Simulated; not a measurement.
# RbCl: vibrational heat capacity

RbCl in the cubic space group Fm3̄m, a = 6.548 Å. The phonons behind the curve were computed with PBE by linear response on a 4 × 4 × 4 mesh of wavevectors (a plane-wave cutoff of 420 eV and 8 × 8 × 8 k-points).

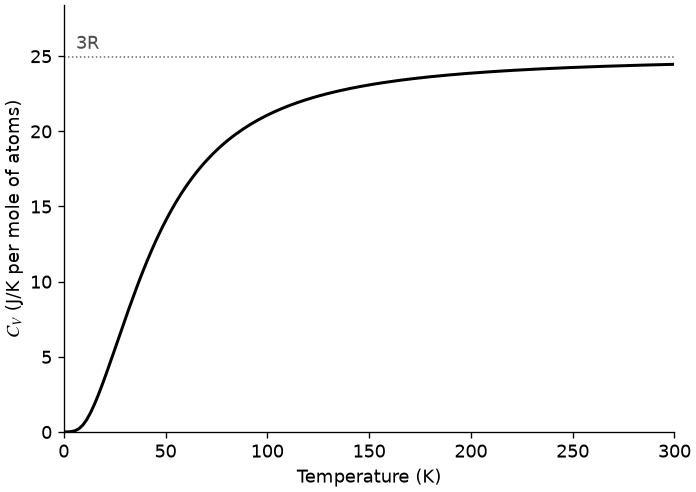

At 300 K the heat capacity is 24.5 J/K per mole of atoms, 98 % of the classical 3R = 24.9. It passes half of the classical value at 44 K. The highest phonon frequency is 175 cm⁻¹, which corresponds to 252 K: far below that temperature the stiffest modes are hardly excited. The calculation is harmonic and at constant volume, so a measured heat capacity at constant pressure lies somewhat higher at high temperature.

Measured cost: 43 s on 4 threads of Intel Xeon 6975P-C (Granite Rapids), shared host (DFPT phonons, PBE, RbCl, 2 atoms, k-mesh 8×8×8, cutoff 420 eV, q-mesh 4×4×4).
